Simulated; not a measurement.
**CHOSi+ (triplet): one geometry, many settings**

What do other methods and options give for CHOSi+ (triplet) at this geometry, and how long do they take?

Program: an electronic-structure code, Gaussian basis. Level of theory: the settings change from run to run. These are calculated values, not measurements.

23 further runs of the same task are left out: 11 that didn't finish, 12 set aside as unsound or not needed. Runs told in other sessions of the task aren't counted.

### Step 1. The geometry

The geometry is a PBE0/def2-TZVP stationary point (not a proven minimum) of the parent state, kept for this charge and spin.

4 atoms, charge 1, spin multiplicity 3.

Atoms are counted from 1 here; the program's logs count them from 0.

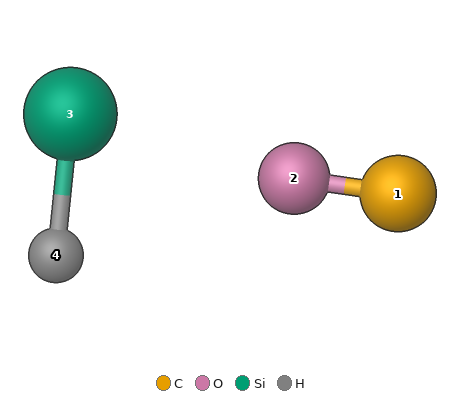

The geometry (carbon amber, oxygen pink, silicon teal, hydrogen grey); atoms are numbered from 1 in the order of the file.

### Step 2. BCCD/cc-pVDZ

File in.yaml:

```yaml
crystal:
  periodic: [false, false, false]
  atoms:
    - {symbol: C, position_ang: [0.000000, -0.024020, 2.154831]}
    - {symbol: O, position_ang: [0.000000, 0.064782, 1.031260]}
    - {symbol: Si, position_ang: [0.000000, -0.078311, -1.463067]}
    - {symbol: H, position_ang: [0.000000, 1.439987, -1.279434]}
basis:
  gaussian: {orbitals: cc-pVDZ}
total_charge: 1
magnetization: {spin_polarized: false, initial_magnetization: 2}
hamiltonian: {xc: {name: PBE0}, pseudopotentials: {relativity: none}}
correlation: {method: bccd, electrons: outside_noble_gas}
```

Run with:

```
$ dft run in.yaml --threads 1 --pin off --events-out ev --progress --plain --max-ram 2393MiB
```

The program printed, cut to the lines that bear on the results:

```text
Functional definition: PBE0
  name "PBE0"
  cite "Adamo & Barone, J. Chem. Phys. 110, 6158 (1999) doi:10.1063/1.478522"
  cite "Perdew, Burke & Ernzerhof, Phys. Rev. Lett. 77, 3865 (1996) doi:10.1103/PhysRevLett.77.3865"
  parent pbe
[...]
493 factors; integrals over basis functions are off by at most 1.3e-3 eV
[...]
mean field -10958.12847511 eV, -402.7037937739 hartree, gradient 5.0e-6 eV, S^2 2.000000; 2 other end points of the search recorded, 0 dependent functions left out
[...]
7 core orbitals not correlated: weight in the atoms' cores, before any rotation towards them, 1.000 or more for the frozen orbitals, at most 0.000 for the correlated occupied ones
reference -10934.78493235 eV, -401.8459344005 hartree; 8, 6 occupied and 36, 38 virtual orbitals, 493 factors
second order -9.40324244 eV of doubles, -0.35402390 eV of singles
cycle   1  -9.46647064 eV  change    2.8e-1 eV  update   1.2e-1
[...]
cycle  11  -10.01253986 eV  change    5.4e-6 eV  update   1.5e-5
Total energy: -10944.79747221 eV, -402.2138884535 hartree
```

It took 4.9 s on 1 thread of Arm Neoverse V1, shared host.

From the report: correlation -10.0125 eV; largest double amplitude 0.08.

### Step 3. MP2 on ROHF/6-31G*

Changes to in.yaml since step 2:

```diff
@@ -8,6 +8,5 @@
 basis:
-  gaussian: {orbitals: cc-pVDZ}
+  gaussian: {orbitals: "6-31G*"}
 total_charge: 1
 magnetization: {spin_polarized: false, initial_magnetization: 2}
-hamiltonian: {xc: {name: PBE0}, pseudopotentials: {relativity: none}}
-correlation: {method: bccd, electrons: outside_noble_gas}
+correlation: {method: mp2, electrons: valence}
```

Launched as before.

The program printed, cut to the lines that bear on the results:

```text
Functional definition: HF
  name "HF"
  cite "Fock, Z. Phys. 61, 126 (1930) doi:10.1007/BF01340294"
  parent pbe
[...]
470 factors; integrals over basis functions are off by at most 1.0e-3 eV
[...]
mean field -10934.43150977 eV, -401.8329463601 hartree, gradient 1.5e-6 eV, S^2 2.000000; 8 other end points of the search recorded, 0 dependent functions left out
[...]
7 core orbitals not correlated: weight in the atoms' cores, before any rotation towards them, 1.000 or more for the frozen orbitals, at most 0.000 for the correlated occupied ones
reference -10934.43150977 eV, -401.8329463601 hartree; 8, 6 occupied and 36, 38 virtual orbitals, 470 factors
second order -8.56627653 eV of doubles, -0.04333846 eV of singles
Total energy: -10943.04112476 eV, -402.1493438752 hartree
```

Wall time 2 s (1 thread of Arm Neoverse V1, shared host).

### Step 4. CISD/STO-3G

Changes to in.yaml since step 3:

```diff
@@ -8,5 +8,6 @@
 basis:
-  gaussian: {orbitals: "6-31G*"}
+  gaussian: {orbitals: STO-3G}
 total_charge: 1
 magnetization: {spin_polarized: false, initial_magnetization: 2}
-correlation: {method: mp2, electrons: valence}
+hamiltonian: {pseudopotentials: {relativity: none}}
+correlation: {active_space: {ras: {orbitals: [6, 2, 5], electrons: 14, max_holes: 2, max_particles: 2}, fixed_orbitals: true}}
```

Same command.

The program printed:

```text
Functional definition: HF
  name "HF"
  cite "Fock, Z. Phys. 61, 126 (1930) doi:10.1007/BF01340294"
  parent pbe
  exchange = exact_x
  correlation = 0
246 factors; integrals over basis functions are off by at most 2.3e-5 eV
mean field evaluation 1: about -10791.0113 eV, gradient 2.2e1 eV
mean field evaluation 2: about -10791.0879 eV, gradient 2.2e1 eV
mean field evaluation 4: about -10795.7674 eV, gradient 2.2e1 eV
mean field evaluation 8: about -10805.1190 eV, gradient 6.1e-1 eV
mean field evaluation 16: about -10805.1278 eV, gradient 2.9e-6 eV
mean field evaluation 32: about -10804.7329 eV, gradient 1.4e0 eV
mean field evaluation 64: about -10805.1293 eV, gradient 4.9e-1 eV
mean field -10805.12779582 eV, -397.0811225177 hartree, gradient 2.9e-6 eV, S^2 2.000000; 8 other end points of the search recorded, 0 dependent functions left out
reference -10805.12779582 eV, -397.0811225177 hartree; 15, 13 occupied and 5, 7 virtual orbitals, 246 factors
state -10809.08392079 eV, -397.2265074288 hartree
Total energy: -10809.08392079 eV, -397.2265074288 hartree
```

Wall time 0.54 s (1 thread of Arm Neoverse V1, shared host).

From the report: 4,346 determinants.

### Step 5. HF (ROHF)/6-31G

File in.yaml:

```yaml
crystal:
  periodic: [false, false, false]
  atoms:
    - {symbol: C, position_ang: [0.000000, -0.024020, 2.154831]}
    - {symbol: O, position_ang: [0.000000, 0.064782, 1.031260]}
    - {symbol: Si, position_ang: [0.000000, -0.078311, -1.463067]}
    - {symbol: H, position_ang: [0.000000, 1.439987, -1.279434]}
basis:
  gaussian: {orbitals: 6-31G}
total_charge: 1
magnetization: {spin_polarized: false, initial_magnetization: 2}
hamiltonian: {xc: hf}
output: {orbitals: {seedname: orbitals}}
```

Launched as before.

The program printed, cut to the lines that bear on the results:

```text
Functional definition: HF
  name "HF"
  cite "Fock, Z. Phys. 61, 126 (1930) doi:10.1007/BF01340294"
  parent pbe
[...]
374 factors; integrals over basis functions are off by at most 2.1e-4 eV
[...]
mean field -10932.35007376 eV, -401.7564549976 hartree, gradient 2.8e-5 eV, S^2 2.000000; 3 other end points of the search recorded, 0 dependent functions left out
reference -10932.35007376 eV, -401.7564549976 hartree; 15, 13 occupied and 18, 20 virtual orbitals, 374 factors
Total energy: -10932.35007376 eV, -401.7564549976 hartree
```

Run time: 0.48 s. Hardware: 1 thread of Arm Neoverse V1, shared host.

### Step 6. CCSD(T) on UHF/cc-pVDZ

Changes to in.yaml since step 5:

```diff
@@ -8,6 +8,6 @@
 basis:
-  gaussian: {orbitals: 6-31G}
+  gaussian: {orbitals: cc-pVDZ}
 total_charge: 1
-magnetization: {spin_polarized: false, initial_magnetization: 2}
-hamiltonian: {xc: hf}
-output: {orbitals: {seedname: orbitals}}
+magnetization: {spin_polarized: true, initial_magnetization: 2}
+correlation: {method: ccsd_t, electrons: outside_noble_gas}
+scf: {lower_state_search: full}
```

The command is unchanged.

The program printed, cut to the lines that bear on the results:

```text
Functional definition: HF
  name "HF"
  cite "Fock, Z. Phys. 61, 126 (1930) doi:10.1007/BF01340294"
  parent pbe
[...]
493 factors; integrals over basis functions are off by at most 1.3e-3 eV
[...]
mean field -10935.33663324 eV, -401.8662090340 hartree, gradient 6.8e-6 eV, S^2 2.014793; 12 other end points of the search recorded, 0 dependent functions left out
determinant -10935.33663324 eV, -401.8662090340 hartree, with singles and doubles -10944.88426313 eV, -402.2170779609 hartree
determinant -10934.54180737 eV, -401.8369997224 hartree, with singles and doubles -10944.08922495 eV, -402.1878608467 hartree
determinant -10931.93178087 eV, -401.7410830175 hartree, with singles and doubles -10941.18811426 eV, -402.0812469956 hartree
determinant -10931.86058299 eV, -401.7384665435 hartree, with singles and doubles -10941.06033501 eV, -402.0765511945 hartree
7 core orbitals not correlated: weight in the atoms' cores, before any rotation towards them, 1.000 or more for the frozen orbitals, at most 0.000 for the correlated occupied ones
reference -10935.33663324 eV, -401.8662090340 hartree; 8, 6 occupied and 36, 38 virtual orbitals, 493 factors
second order -8.82287802 eV of doubles, -0.00000000 eV of singles
cycle   1  -9.54786750 eV  change   -2.4e-4 eV  update   1.5e-3
[...]
cycle   7  -9.54854499 eV  change   -8.0e-6 eV  update   9.6e-6
perturbative correction -0.32639061 eV, -0.0119946336 hartree
Total energy: -10945.21156883 eV, -402.2291062238 hartree
```

It took 7.5 s on 1 thread of Arm Neoverse V1, shared host.

From the report: ⟨S²⟩ of the determinant 2.015 (pure triplet: 2.00); correlation -9.8749 eV; T1 0.022; largest double amplitude 0.07.

### Step 7. CCSDT(Q) on UHF/STO-3G

Changes to in.yaml since step 6:

```diff
@@ -8,6 +8,5 @@
 basis:
-  gaussian: {orbitals: cc-pVDZ}
+  gaussian: {orbitals: STO-3G}
 total_charge: 1
 magnetization: {spin_polarized: true, initial_magnetization: 2}
-correlation: {method: ccsd_t, electrons: outside_noble_gas}
-scf: {lower_state_search: full}
+correlation: {method: ccsdt_q, electrons: outside_noble_gas}
```

The command is unchanged.

The program printed, cut to the lines that bear on the results:

```text
Functional definition: HF
  name "HF"
  cite "Fock, Z. Phys. 61, 126 (1930) doi:10.1007/BF01340294"
  parent pbe
[...]
330 factors; integrals over basis functions are off by at most 5.2e-8 eV
[...]
mean field -10805.19088935 eV, -397.0834411620 hartree, gradient 1.7e-6 eV, S^2 2.011727; 9 other end points of the search recorded, 0 dependent functions left out
determinant -10805.19088935 eV, -397.0834411620 hartree, with singles and doubles -10809.33552376 eV, -397.2357536674 hartree
determinant -10804.41289717 eV, -397.0548504767 hartree, with singles and doubles -10808.58068410 eV, -397.2080138216 hartree
determinant -10802.14274825 eV, -396.9714240429 hartree, with singles and doubles -10805.93118835 eV, -397.1106466486 hartree
determinant -10802.10565011 eV, -396.9700607112 hartree, with singles and doubles -10805.88937784 eV, -397.1091101407 hartree
7 core orbitals not correlated: weight in the atoms' cores, before any rotation towards them, 1.000 or more for the frozen orbitals, at most 0.000 for the correlated occupied ones
reference -10805.19088935 eV, -397.0834411620 hartree; 8, 6 occupied and 5, 7 virtual orbitals, 330 factors
second order -3.71788050 eV of doubles, -0.00000000 eV of singles
cycle   1  -3.72184020 eV  change   -4.0e-3 eV  update   1.2e-1
[...]
cycle  19  -4.39194297 eV  change    6.9e-7 eV  update   7.8e-7
perturbative correction 0.01398857 eV, 0.0005140703 hartree
Total energy: -10809.56884375 eV, -397.2443280188 hartree
```

Run time: 3.4 s. Hardware: 1 thread of Arm Neoverse V1, shared host.

From the report: ⟨S²⟩ of the determinant 2.012 (pure triplet: 2.00); correlation -4.3780 eV; T1 0.016; largest double amplitude 0.11.

### Step 8. MP2 on ROHF/cc-pVDZ

Changes to in.yaml since step 7:

```diff
@@ -8,5 +8,6 @@
 basis:
-  gaussian: {orbitals: STO-3G}
+  gaussian: {orbitals: cc-pVDZ, fitting: {mean_field: def2-universal-jkfit}}
 total_charge: 1
-magnetization: {spin_polarized: true, initial_magnetization: 2}
-correlation: {method: ccsdt_q, electrons: outside_noble_gas}
+magnetization: {spin_polarized: false, initial_magnetization: 2}
+correlation: {method: mp2, electrons: valence}
+scf: {lower_state_search: off}
```

Same command.

The program printed, cut to the lines that bear on the results:

```text
Functional definition: HF
  name "HF"
  cite "Fock, Z. Phys. 61, 126 (1930) doi:10.1007/BF01340294"
  parent pbe
[...]
298 factors; integrals over basis functions are off by at most 3.9e-1 eV
[...]
mean field -10935.23625745 eV, -401.8625202921 hartree, gradient 5.5e-6 eV, S^2 2.000000; 0 other end points of the search recorded, 0 dependent functions left out
7 core orbitals not correlated: weight in the atoms' cores, before any rotation towards them, 1.000 or more for the frozen orbitals, at most 0.000 for the correlated occupied ones
reference -10935.23625745 eV, -401.8625202921 hartree; 8, 6 occupied and 36, 38 virtual orbitals, 298 factors
second order -8.84886508 eV of doubles, -0.04684586 eV of singles
Total energy: -10944.13196839 eV, -402.1894316393 hartree
Checks for a lower state left out: stability, starts, cluster_reference, orbital_swaps, neighbouring_geometries, increment
```

Wall time 0.15 s (1 thread of Arm Neoverse V1, shared host).

### Step 9. CCSDT(Q)/B on UHF/6-31G

File in.yaml:

```yaml
crystal:
  periodic: [false, false, false]
  atoms:
    - {symbol: C, position_ang: [0.000000, -0.024020, 2.154831]}
    - {symbol: O, position_ang: [0.000000, 0.064782, 1.031260]}
    - {symbol: Si, position_ang: [0.000000, -0.078311, -1.463067]}
    - {symbol: H, position_ang: [0.000000, 1.439987, -1.279434]}
basis:
  gaussian: {orbitals: 6-31G}
total_charge: 1
magnetization: {spin_polarized: true, initial_magnetization: 2}
correlation: {method: ccsdt_q_b, electrons: outside_noble_gas}
```

The command is unchanged.

The program printed, cut to the lines that bear on the results:

```text
Functional definition: HF
  name "HF"
  cite "Fock, Z. Phys. 61, 126 (1930) doi:10.1007/BF01340294"
  parent pbe
[...]
671 factors; integrals over basis functions are off by at most 4.2e-8 eV
[...]
mean field -10932.40744933 eV, -401.7585635109 hartree, gradient 2.3e-6 eV, S^2 2.010472; 9 other end points of the search recorded, 0 dependent functions left out
determinant -10932.40744933 eV, -401.7585635109 hartree, with singles and doubles -10938.80952368 eV, -401.9938354037 hartree
determinant -10931.54686353 eV, -401.7269375662 hartree, with singles and doubles -10937.93340513 eV, -401.9616386408 hartree
determinant -10929.23885301 eV, -401.6421197441 hartree, with singles and doubles -10935.30447106 eV, -401.8650270959 hartree
determinant -10929.16578383 eV, -401.6394345010 hartree, with singles and doubles -10935.17947990 eV, -401.8604337554 hartree
7 core orbitals not correlated: weight in the atoms' cores, before any rotation towards them, 1.000 or more for the frozen orbitals, at most 0.000 for the correlated occupied ones
reference -10932.40744933 eV, -401.7585635109 hartree; 8, 6 occupied and 18, 20 virtual orbitals, 671 factors
second order -6.04885985 eV of doubles, -0.00000000 eV of singles
cycle   1  -5.88351588 eV  change    1.7e-1 eV  update   1.2e-1
[...]
cycle  18  -6.65226482 eV  change   -4.0e-7 eV  update   1.6e-6
perturbative correction -0.01366230 eV, -0.0005020803 hartree
Total energy: -10939.07337645 eV, -402.0035318141 hartree
```

Wall time 14 s (1 thread of Arm Neoverse V1, shared host); peak memory 0.3 GiB.

From the report: ⟨S²⟩ of the determinant 2.010 (pure triplet: 2.00); correlation -6.6659 eV; T1 0.019; largest double amplitude 0.08.

### Step 10. CISD/cc-pVDZ

File in.yaml:

```yaml
crystal:
  periodic: [false, false, false]
  atoms:
    - {symbol: C, position_ang: [0.000000, -0.024020, 2.154831]}
    - {symbol: O, position_ang: [0.000000, 0.064782, 1.031260]}
    - {symbol: Si, position_ang: [0.000000, -0.078311, -1.463067]}
    - {symbol: H, position_ang: [0.000000, 1.439987, -1.279434]}
basis:
  gaussian: {orbitals: cc-pVDZ, fitting: {mean_field: def2-universal-jkfit}}
total_charge: 1
magnetization: {spin_polarized: false, initial_magnetization: 2}
hamiltonian: {pseudopotentials: {relativity: none}}
correlation: {active_space: {ras: {orbitals: [6, 2, 36], electrons: 14, max_holes: 2, max_particles: 2}, fixed_orbitals: true}}
accuracy: high
scf: {lower_state_search: light}
```

Launched as before.

The program printed:

```text
Functional definition: HF
  name "HF"
  cite "Fock, Z. Phys. 61, 126 (1930) doi:10.1007/BF01340294"
  parent pbe
  exchange = exact_x
  correlation = 0
298 factors; integrals over basis functions are off by at most 3.9e-1 eV
mean field evaluation 1: about -10920.7122 eV, gradient 5.4e1 eV
mean field evaluation 2: about -10909.9207 eV, gradient 7.7e1 eV
mean field evaluation 4: about -10935.0970 eV, gradient 4.4e0 eV
mean field evaluation 8: about -10935.2363 eV, gradient 5.9e-3 eV
mean field evaluation 16: about -10934.5021 eV, gradient 5.5e-1 eV
mean field evaluation 32: about -10928.7498 eV, gradient 1.3e0 eV
mean field evaluation 64: about -10928.9526 eV, gradient 2.5e1 eV
mean field -10935.23625749 eV, -401.8625202935 hartree, gradient 1.0e-8 eV, S^2 2.000000; 8 other end points of the search recorded, 0 dependent functions left out
reference -10935.23625749 eV, -401.8625202935 hartree; 15, 13 occupied and 36, 38 virtual orbitals, 298 factors
state -10943.94383064 eV, -402.1825177043 hartree
Total energy: -10943.94383064 eV, -402.1825177043 hartree
```

It took 8.5 s on 1 thread of Arm Neoverse V1, shared host.

From the report: 204,058 determinants.

### Step 11. All runs side by side

Where basis and cores are those of an earlier UCCSDT(Q)/cc-pVDZ run (-10945.2674 eV), and the records show the same count of frozen orbitals and kind of state, the miss against it is given; a blank cell means that this couldn't be shown.

```tsv
level	correlated	functions	energy (eV)	from UCCSDT(Q) (meV)	time
BCCD/cc-pVDZ (on PBE0 orbitals)	outside noble gas	51	-10944.7975		4.9 s
MP2 on ROHF/6-31G*	valence	51	-10943.0411		2 s
CISD/STO-3G	outside noble gas	20	-10809.0839		0.54 s
HF (ROHF)/6-31G		33	-10932.3501		0.48 s
CCSD(T) on UHF/cc-pVDZ	outside noble gas	51	-10945.2116	55.9	7.5 s
CCSDT(Q) on UHF/STO-3G	outside noble gas	20	-10809.5688		3.4 s
MP2 on ROHF/cc-pVDZ	valence	51	-10944.1320	1135.5	0.15 s
CCSDT(Q)/B on UHF/6-31G	outside noble gas	33	-10939.0734		14 s
CISD/cc-pVDZ	valence	51	-10943.9438		8.5 s
```

### Step 12. Results

| quantity | value |
| --- | --- |
| runs | 9 |
| quickest | MP2 on ROHF/cc-pVDZ, 0.15 s |
| slowest | CCSDT(Q)/B on UHF/6-31G, 14 s |

What this shows: Total energies in different bases, with other cores or another treatment of relativity can't be set against each other. CCSDT(Q)/B on UHF/6-31G took 90 times as long as MP2 on ROHF/cc-pVDZ; the jobs differ in more than the method. Among the correlated runs with a miss given, it spans +56 to +1135 meV.
